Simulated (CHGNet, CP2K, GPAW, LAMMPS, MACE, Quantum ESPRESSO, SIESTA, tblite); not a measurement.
**Glassy 68TiO2-32SiO2 (mol %) (84 atoms) in GPAW**

Wanted: GPAW inputs and outputs for glassy 68TiO2-32SiO2 (mol %) (84 atoms), checked against a plane-wave reference.

Calculated with GPAW 26.7.0; the method is named at each step.

## 1. The structure

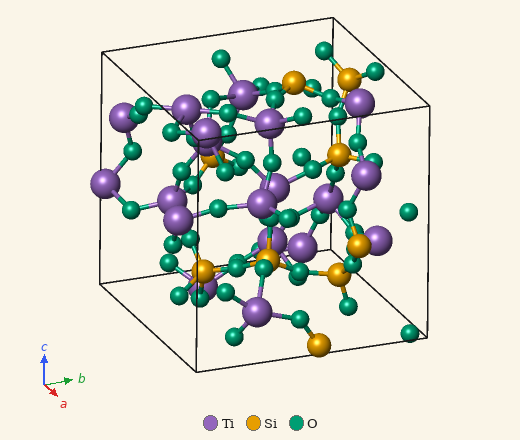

Start, viewed slightly off an axis; titanium purple, silicon orange, oxygen teal. Bonds to atoms that aren't drawn are left out. Some periodic images of atoms are drawn too.

The cell holds 84 atoms: 19 Ti, 9 Si and 56 O. Cell: a = 10.476 Å, b = 10.476 Å, c = 10.476 Å, α = 90.0°, β = 90.0°, γ = 90.0°. 84 atoms (19 Ti, 9 Si, 56 O) placed at random at 3.07 g/cm³, melted at 4000 K for 10 ps at fixed volume with the Morse and Coulomb pair potential with partial charges (Pedone, Malavasi, Menziani, Cormack and Segre, J. Phys. Chem. B 110, 11780 (2006)). Quenched from 4000 K to 300 K at 10 K/ps and fixed volume, held 10 ps at zero pressure.

The yardstick, on the same geometry:

| Quantity | Value |
| --- | --- |
| method | Kohn-Sham DFT, PBE, SSSP efficiency 1.3.0 pseudopotentials, plane waves (Quantum ESPRESSO 7.5); sssp-pbe-1.3.0-efficiency, cutoffs 60/480 Ry, Γ point |
| r.m.s. force component | 1.133 eV/Å |
| longest force | 4.744 eV/Å |
| pressure | 6.093 GPa |
| gap (highest filled to lowest empty level) | 2.38 eV |
| time | 8.6 min on 2 MPI ranks of Arm Neoverse V1, shared host |
| CPU time | 17 min |

## 2. PBE, LCAO dzp, h 0.18 Å

Method: Kohn-Sham DFT, PBE, PAW, atomic orbitals (dzp).

File run.py:

```python
import numpy as np
from ase.io import read
from gpaw import GPAW, FermiDirac

atoms = read("structure.xyz")
atoms.calc = GPAW(
    mode="lcao",
    basis="dzp",
    h=0.18,
    xc="PBE",
    kpts={"size": (1, 1, 1), "gamma": True},
    occupations=FermiDirac(0.05),
    maxiter=200,
    symmetry={"point_group": False},
    txt="gpaw.txt",
)
energy = atoms.get_potential_energy(force_consistent=True)
forces = atoms.get_forces()
print(f"energy {energy:.6f} eV")
print("forces (eV/A)")
for i, (a, f) in enumerate(zip(atoms, forces)):
    print(f"{i:4d} {a.symbol:2s} {f[0]:10.5f} {f[1]:10.5f} {f[2]:10.5f}")
print(f"Fermi level {atoms.calc.get_fermi_level():.4f} eV")
for k in range(len(atoms.calc.get_ibz_k_points())):
    for s in range(atoms.calc.get_number_of_spins()):
        e = atoms.calc.get_eigenvalues(kpt=k, spin=s)
        n = np.searchsorted(e, atoms.calc.get_fermi_level())
        print(f"k {k} spin {s} levels about the Fermi level:", np.round(e[max(n - 6, 0):n], 4).tolist(), "|", np.round(e[n:n + 6], 4).tolist())
```

File structure.xyz:

```xyz
84
Lattice="10.47594 0.00000 0.00000 0.00000 10.47594 0.00000 0.00000 0.00000 10.47594" Properties=species:S:1:pos:R:3 pbc="T T T"
Ti 5.31905 5.66246 5.51485
Ti 7.37202 8.61594 9.67652
Ti 2.67199 2.12997 4.45720
Ti 4.00181 3.12361 7.50685
Ti 2.00070 5.58682 8.46529
Ti 7.22746 0.49310 5.55466
Ti 5.77455 1.43112 9.86666
Ti 2.57006 9.25895 3.45601
Ti 2.73076 3.53050 0.38478
Ti 3.73321 6.24932 2.41659
Ti 7.50119 4.47930 9.42950
Ti 10.21855 2.85166 2.19691
Ti 9.90018 7.87497 7.49847
Ti 0.69445 0.74369 7.66378
Ti 8.23744 3.85996 6.18793
Ti 5.78450 10.14406 2.64413
Ti 0.75741 8.87029 0.60771
Ti 8.99464 0.98243 10.09221
Ti 0.07564 0.18700 4.52529
Si 5.15919 2.53036 2.15438
Si 4.89090 6.66416 9.95885
Si 7.40701 4.50759 3.21077
Si 4.78310 8.79874 6.33983
Si 10.24233 7.44242 4.51136
Si 7.86848 7.54739 2.29151
Si 10.40711 5.59478 0.36331
Si 3.28945 9.85430 9.00920
Si 0.93561 4.68002 5.45252
O 0.76485 6.90092 8.18213
O 9.40216 7.24254 5.86590
O 6.25770 0.66920 4.06875
O 10.42733 4.70548 1.67720
O 3.36906 2.25610 6.03058
O 6.83723 8.71001 2.89262
O 0.49017 1.23176 6.00837
O 1.11401 4.93637 9.86247
O 7.41435 0.06254 9.66468
O 4.70632 7.00914 1.08740
O 3.79711 9.04713 5.11634
O 5.21304 2.06659 8.28574
O 2.31455 0.71184 8.43376
O 7.86701 7.97952 0.79523
O 10.04527 4.26727 6.14906
O 2.07612 0.52181 4.05105
O 8.75191 3.75447 3.47969
O 6.99185 4.78792 4.95041
O 0.63558 8.84903 4.65834
O 2.66896 7.50643 2.88424
O 8.83604 10.26579 5.08617
O 4.36847 2.72029 0.61410
O 3.09753 4.95501 1.38680
O 1.43520 2.53486 1.12114
O 6.24167 3.58288 2.56619
O 3.96410 2.42885 3.18531
O 5.82829 7.93783 9.43034
O 4.57317 0.00618 9.78023
[... 24 atom lines left out ...]
O 1.17111 9.47978 2.16642
O 9.89809 9.92752 0.05385
O 0.58980 6.02691 4.62356
O 9.14717 7.61737 3.24513
```

Run with:

```sh
$ OMP_NUM_THREADS=1 python run.py > output.txt
```

What it wrote:

```text
energy -655.473678 eV
forces (eV/A)
   0 Ti    1.28785    1.04310   -1.59724
   1 Ti    1.28836    2.35073    0.85451
   2 Ti    0.80439    0.34205   -1.07769
   3 Ti   -0.99485   -0.81904    0.75294
   4 Ti    0.84478    1.06388   -1.05504
   5 Ti   -0.17155   -2.54215   -1.00773
   6 Ti   -0.62424   -1.32069    1.08265
   7 Ti    2.51529   -0.46731    0.84616
   8 Ti   -2.33012   -0.28391   -0.62775
   9 Ti    0.64628    0.16720   -1.27954
  10 Ti   -0.16711    0.27986    5.19276
  11 Ti    0.59752    2.16572   -0.69431
  12 Ti    1.53226   -0.08559   -1.35319
  13 Ti   -0.02104   -1.66485    1.04607
  14 Ti    1.12790   -0.83832   -2.89983
  15 Ti    0.75513   -1.42229    1.71786
  16 Ti    1.33685    0.51005   -1.15142
  17 Ti    0.65482   -1.07003   -1.12434
  18 Ti   -1.15177    0.48103    0.87094
  19 Si   -0.63274   -2.31112   -2.99634
  20 Si    2.06651   -0.96395    1.19926
  21 Si   -0.14918    0.75611    1.67104
  22 Si   -1.26194    2.49793    0.38447
  23 Si   -0.59516   -0.09452   -1.17331
[...]
76 O     0.93807    3.44202    1.67952
  77 O     0.05035   -0.10585    0.99376
  78 O    -1.12639   -0.69674    0.12108
  79 O    -0.97405    0.27367   -0.92385
  80 O     0.19832    0.85786    1.62625
  81 O    -1.31347    1.01814   -0.52485
  82 O     1.34389    0.67571   -2.06890
  83 O     2.86404    0.19112    0.95408
Fermi level 3.5538 eV
k 0 spin 0 levels about the Fermi level: [1.8517, 1.8611, 2.0443, 2.2302, 2.3154, 2.4084] | [4.6987, 4.7564, 4.8692, 4.9468, 5.0359, 5.0791]
```

gpaw.txt:

```text
Input parameters:
  mode=LCAO(),
  basis={'default': 'dzp'},
  h=0.18,
  kpts=MonkhorstPack(size=(1, 1, 1), gamma=True),
  maxiter=200,
  occupations=Occupations(name='fermi-dirac', width=0.05, fixmagmom=False),
  symmetry=Symmetry(point_group=False),
  xc=XC(name='PBE')
Unit cell  # Å
| periodic |         x |         y |         z |   lengths |    angles |
|----------|-----------|-----------|-----------|-----------|-----------|
|      yes | 10.475940 |  0.000000 |  0.000000 | 10.475940 | 90.000000 |
|      yes |  0.000000 | 10.475940 |  0.000000 | 10.475940 | 90.000000 |
|      yes |  0.000000 |  0.000000 | 10.475940 | 10.475940 | 90.000000 |
Number of symmetries: 1
Symmetry operations  # r_c * U_cc + t_c -> r_c
|   | kind |            matrix            |
|---|------|------------------------------|
| 0 |  E   |  1, 0, 0,  0, 1, 0,  0, 0, 1 |
BZ-sampling:
  Number of BZ points: 1
  Number of IBZ points: 1
  Monkhorst-Pack size: [1, 1, 1]
  Monkhorst-Pack shift: [0, 0, 0]
[... lines left out ...]
  Fermi-Dirac:
    width: 0.0500  # eV
FastPoissonSolver using
    Stencil: 6*3+1=19 point O(h^6) finite-difference Laplacian
xc functional:
  name: PBE with 2 nearest neighbor stencil
interpolation: tri-quintic # 5. degree polynomial
convergence criteria:
- Maximum [total energy] change in last 3 cyles: 0.0005 eV / valence electron
- Maximum integral of absolute [dens]ity change: 0.0001 electrons / valence electron
- Maximum integral of absolute [eigenst]ate change: 4e-08 eV^2 / valence electron
maximum number of iterations: 200
SCF iterations
|iter     |      energy | eigst |  dens |
|---------|-------------|-------|-------|
|iter:   1| -740.115603 |      c|       |
|iter:   2| -712.580462 |      c| -0.82 |
|iter:   3| -659.522383 |      c| -0.88 |
|iter:   4| -657.171952 |      c| -1.38 |
|iter:   5| -655.389151 |      c| -1.57 |
|iter:   6| -655.508886 |      c| -1.86 |
|iter:   7| -655.501106c|      c| -2.16 |
|iter:   8| -655.476004c|      c| -2.70 |
|iter:   9| -655.474131c|      c| -3.17 |
|iter:  10| -655.473808c|      c| -3.46 |
|iter:  11| -655.473687c|      c| -3.74 |
|iter:  12| -655.473678c|      c| -4.20c|
Converged in 12 steps
Energy contributions relative to reference atoms: (reference = -626521.098467)
Energy contributions:
  Kinetic:         935.454065
  Coulomb:        -959.086104
  Zero:             12.508918
  External:          0.000000
  Xc:             -644.350558
  Entropy:          -0.000000
  Spinorbit:         0.000000
  ----------------------------
  Free energy:    -655.473678
  Extrapolated:   -655.473678
dipole moment: (30.373895, -57.665948, 10.869078)  # |e|*Ang
Fermi level: 3.554
Eigenvalues  # (at kpt = [0.000, 0.000, 0.000])
| band index |      eig [eV] | occ [0-2] |
|------------|---------------|-----------|
|          0 |       -54.823 |     2.000 |
|        ... |               |           |
|        292 |         1.729 |     2.000 |
|        293 |         1.813 |     2.000 |
[...]
|        307 |         5.208 |     0.000 |
|        ... |               |           |
|        363 |         7.507 |     0.000 |
Gap: 2.290 eV
Transition (v -> c):
  (s=0, k=0, n=299, [0.00, 0.00, 0.00]) -> (s=0, k=0, n=300, [0.00, 0.00, 0.00])
No difference between direct/indirect transitions
```

Banners, paths, timers and routine set-up lines are dropped from the logs unmarked, and long logs keep their key lines alone; longer cuts are marked.

Against the reference:

```yaml
r_m_s_force_component: 1.27 eV/Å
r_m_s_difference_of_force_components: 245.1 meV/Å
longest_difference_of_force_vectors: 905.8 meV/Å
force_difference_over_r_m_s_force: 21.62 %
slope_of_forces_against_the_reference_s: 1.104
correlation_of_force_components: 0.9856
spacing_of_highest_filled_and_lowest_empty_level: 2.29 eV
gap_difference: -0.0895 eV
```

Length of the force difference by element (eV/Å):

```csv
element,atoms,mean,most
O,56,0.45,0.91
Si,9,0.21,0.30
Ti,19,0.28,0.49
```

Levels nearest the highest filled one (eV from it): -0.56, -0.55, -0.36, -0.18, -0.09, 0.00, 2.29, 2.35, 2.46, 2.54, 2.63, 2.67.

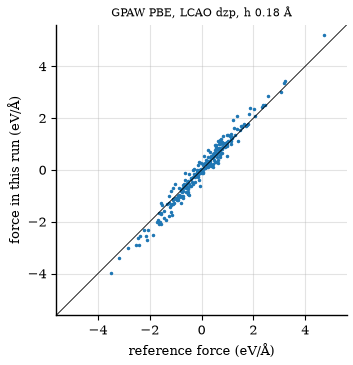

Force components against those of the reference; the line marks equality.

Local excerpt of 11 atoms (numbers count through the whole input) about Ti11, which bears the longest force; x, y, z are measured from there.

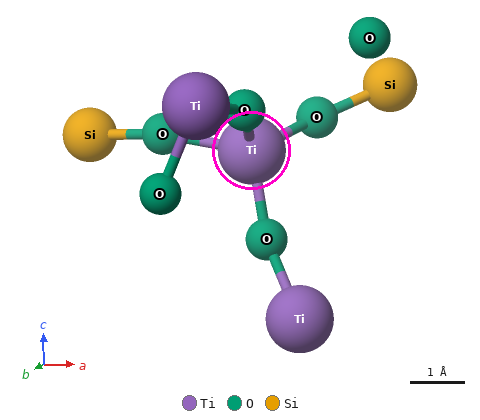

The atoms of the table, within 3.5 Å (arrows a, b, c point along x, y, z); some may hide others; the central atom is ringed.

```csv
atom,x,y,z,distance (Å),Fx,Fy,Fz (eV/Å)
Ti11,0.00,0.00,0.00,0.00,-0.17,0.28,5.19
O70,0.26,0.02,-1.67,1.69,0.08,0.49,-3.40
O75,-1.50,0.87,0.40,1.78,-1.30,1.13,0.01
O71,-0.50,-1.69,0.54,1.84,1.57,-0.03,0.21
O66,1.45,0.89,0.75,1.86,-1.79,-0.29,-1.29
Ti15,0.74,-0.62,-3.24,3.38,1.13,-0.84,-2.90
Si26,2.91,1.12,1.41,3.42,0.22,-0.43,0.17
O73,1.79,-2.26,1.86,3.43,-0.71,1.03,0.92
Si21,-2.61,2.18,0.53,3.44,2.07,-0.96,1.20
O40,-2.29,-2.41,-1.14,3.52,0.25,0.11,-1.04
Ti7,-1.73,-3.05,0.44,3.53,-0.62,-1.32,1.08
```

Atoms are counted from 1 here, from 0 in the log.

Forces lie 22 % from the reference's.

## 3. PBE, grid h 0.2 Å

Method: Kohn-Sham DFT, PBE, PAW, finite differences on a real-space grid.

Changes to run.py since step 2:

```diff
@@ -3,2 +3,3 @@
 from gpaw import GPAW, FermiDirac
+from ase.parallel import parprint as print
 
@@ -6,5 +7,4 @@
 atoms.calc = GPAW(
-    mode="lcao",
-    basis="dzp",
-    h=0.18,
+    mode="fd",
+    h=0.2,
     xc="PBE",
@@ -14,2 +14,3 @@
     symmetry={"point_group": False},
+    nbands=355,
     txt="gpaw.txt",
```

structure.xyz is that of step 2.

Run with:

```sh
$ OMP_NUM_THREADS=1 mpirun -np 2 gpaw python run.py > output.txt
```

What it wrote:

```text
energy -708.839725 eV
forces (eV/A)
   0 Ti    1.28394    0.86807   -1.35338
   1 Ti    1.18580    2.11558    0.71786
   2 Ti    0.79817    0.22093   -1.04872
   3 Ti   -0.83419   -0.81352    0.75937
   4 Ti    0.79524    0.98273   -0.95476
   5 Ti   -0.11050   -2.35931   -1.27602
   6 Ti   -0.61559   -1.23255    0.90094
   7 Ti    2.41736   -0.32485    0.57073
   8 Ti   -2.31039   -0.28463   -0.45418
   9 Ti    0.51843    0.29521   -1.25688
  10 Ti   -0.30079    0.26339    4.88632
  11 Ti    0.52012    1.82567   -0.75255
  12 Ti    1.39717   -0.05957   -1.26091
  13 Ti   -0.10958   -1.76606    0.85619
  14 Ti    1.11944   -0.86317   -2.62615
  15 Ti    0.50980   -1.19961    1.63483
  16 Ti    1.34597    0.54889   -1.03582
  17 Ti    0.71122   -0.94751   -1.19451
  18 Ti   -0.90849    0.72065    0.92910
  19 Si   -0.67465   -2.23156   -2.97809
  20 Si    2.14389   -0.89687    1.16934
  21 Si   -0.16574    0.70377    1.67811
  22 Si   -1.23951    2.47893    0.23454
  23 Si   -0.65503   -0.11550   -1.02497
[...]
76 O     0.98713    3.24938    1.57276
  77 O     0.06038   -0.12614    0.80105
  78 O    -0.98203   -0.65393    0.24647
  79 O    -0.68682    0.31220   -0.69055
  80 O     0.29568    0.61086    1.40965
  81 O    -1.17698    1.09566   -0.51157
  82 O     1.16774    0.83081   -1.73384
  83 O     2.68826    0.14772    1.00682
Fermi level 3.5080 eV
k 0 spin 0 levels about the Fermi level: [1.7651, 1.7715, 1.9563, 2.158, 2.2404, 2.3332] | [4.7162, 4.7907, 4.8955, 4.9732, 5.0641, 5.1237]
```

gpaw.txt:

```text
Input parameters:
  mode=FD(),
  h=0.2,
  kpts=MonkhorstPack(size=(1, 1, 1), gamma=True),
  maxiter=200,
  nbands=355,
  occupations=Occupations(name='fermi-dirac', width=0.05, fixmagmom=False),
  symmetry=Symmetry(point_group=False),
  xc=XC(name='PBE')
Diagonalizing LCAO Hamiltonian
Converting LCAO to fd mode
       .-------------------------.
      /|    O                    |
[... lines left out ...]
  Converge bands: occupied
[... lines left out ...]
  Fermi-Dirac:
[... lines left out ...]
convergence criteria:
- Maximum [total energy] change in last 3 cyles: 0.0005 eV / valence electron
[... lines left out ...]
Converged in 21 steps
[... lines left out ...]
  Coulomb:       -1070.317056
  Zero:             41.872343
  External:          0.000000
  Xc:             -656.279532
  Entropy:          -0.000000
  Spinorbit:         0.000000
  ----------------------------
  Free energy:    -708.839725
  Extrapolated:   -708.839725
dipole moment: (30.379564, -57.782733, 11.103292)  # |e|*Ang
Fermi level: 3.508
Eigenvalues  # (at kpt = [0.000, 0.000, 0.000])
| band index |      eig [eV] | occ [0-2] |
|------------|---------------|-----------|
|          0 |       -54.794 |     2.000 |
|        ... |               |           |
|        292 |         1.649 |     2.000 |
|        293 |         1.713 |     2.000 |
[...]
|        307 |         5.249 |     0.000 |
|        ... |               |           |
|        354 |         7.252 |     0.000 |
Gap: 2.383 eV
Transition (v -> c):
  (s=0, k=0, n=299, [0.00, 0.00, 0.00]) -> (s=0, k=0, n=300, [0.00, 0.00, 0.00])
No difference between direct/indirect transitions
```

Compared with the plane-wave run:

- r.m.s. force component: 1.175 eV/Å
- r.m.s. difference of force components: 89.14 meV/Å
- longest difference of force vectors: 306.8 meV/Å
- force difference over r.m.s. force: 7.865 %
- slope of forces against the reference's: 1.034
- correlation of force components: 0.9977
- gap (highest filled to lowest empty level): 2.383 eV
- gap difference: 0.0032 eV

Against the first run (22 %), the force difference from the reference is 7.9 % (21 SCF steps against 12).

The forces add up to 0.83 eV/Å instead of zero, usually a sign of too coarse a grid.

## 4. PBE, LCAO dzp, h 0.18 Å, other mixer settings

Method: Kohn-Sham DFT, PBE, PAW, atomic orbitals (dzp).

Changes to run.py since step 3:

```diff
@@ -2,3 +2,3 @@
 from ase.io import read
-from gpaw import GPAW, FermiDirac
+from gpaw import GPAW, FermiDirac, Mixer
 from ase.parallel import parprint as print
@@ -7,4 +7,5 @@
 atoms.calc = GPAW(
-    mode="fd",
-    h=0.2,
+    mode="lcao",
+    basis="dzp",
+    h=0.18,
     xc="PBE",
@@ -12,5 +13,5 @@
     occupations=FermiDirac(0.05),
+    mixer=Mixer(0.1, 5, 50),
     maxiter=200,
     symmetry={"point_group": False},
-    nbands=355,
     txt="gpaw.txt",
```

structure.xyz is that of step 3.

What it wrote:

```text
energy -655.473677 eV
forces (eV/A)
   0 Ti    1.28837    1.04263   -1.59676
   1 Ti    1.28865    2.35178    0.85458
   2 Ti    0.80367    0.34148   -1.07919
   3 Ti   -0.99415   -0.81832    0.75348
   4 Ti    0.84540    1.06305   -1.05531
   5 Ti   -0.17149   -2.54272   -1.00729
[...]
81 O    -1.31422    1.01838   -0.52535
  82 O     1.34437    0.67568   -2.06950
  83 O     2.86468    0.19145    0.95417
Fermi level 3.5400 eV
k 0 spin 0 levels about the Fermi level: [1.8515, 1.861, 2.0443, 2.2303, 2.3154, 2.4084] | [4.6993, 4.7566, 4.8695, 4.947, 5.0362, 5.0792]
```

gpaw.txt:

```text
Input parameters:
  mode=LCAO(),
  basis={'default': 'dzp'},
  h=0.18,
  kpts=MonkhorstPack(size=(1, 1, 1), gamma=True),
  maxiter=200,
[... lines left out ...]
  occupations=Occupations(name='fermi-dirac', width=0.05, fixmagmom=False),
[... lines left out ...]
  Fermi-Dirac:
[... lines left out ...]
convergence criteria:
- Maximum [total energy] change in last 3 cyles: 0.0005 eV / valence electron
[... lines left out ...]
Converged in 16 steps
[... lines left out ...]
  Free energy:    -655.473677
[... lines left out ...]
Fermi level: 3.540
[... lines left out ...]
|        ... |               |           |
|        292 |         1.729 |     2.000 |
|        293 |         1.813 |     2.000 |
[...]
|        307 |         5.208 |     0.000 |
|        ... |               |           |
|        363 |         7.507 |     0.000 |
Gap: 2.291 eV
Transition (v -> c):
  (s=0, k=0, n=299, [0.00, 0.00, 0.00]) -> (s=0, k=0, n=300, [0.00, 0.00, 0.00])
No difference between direct/indirect transitions
```

Against the reference:

| Quantity | Value |
| --- | --- |
| r.m.s. force component | 1.27 eV/Å |
| r.m.s. difference of force components | 245.5 meV/Å |
| longest difference of force vectors | 907.4 meV/Å |
| force difference over r.m.s. force | 21.66 % |
| slope of forces against the reference's | 1.104 |
| correlation of force components | 0.9856 |
| gap (highest filled to lowest empty level) | 2.291 eV |
| gap difference | -0.0889 eV |
| energy less the same-level run's | 0 meV/atom |
| r.m.s. force difference from the same-level run | 0.73 meV/Å |

Against the first run (22 %), the force difference from the reference is 22 %: another solver or mixer reaches the same state.

(Part 1 of 2 ends here.)

[Also dropped from logs without a mark: logging warnings of Python, and SIESTA's first energy breakdown and zero terms.]

[Logs are printed without paths, hosts, clocks, repeated set-up lines and the standing remarks that a program may print on its own settings, such as how far it seeks lower states.]

[Hosts, paths, dates, database ids (printed as entryN), source tags and the programs' standing remarks are cut or masked in the printed files.]
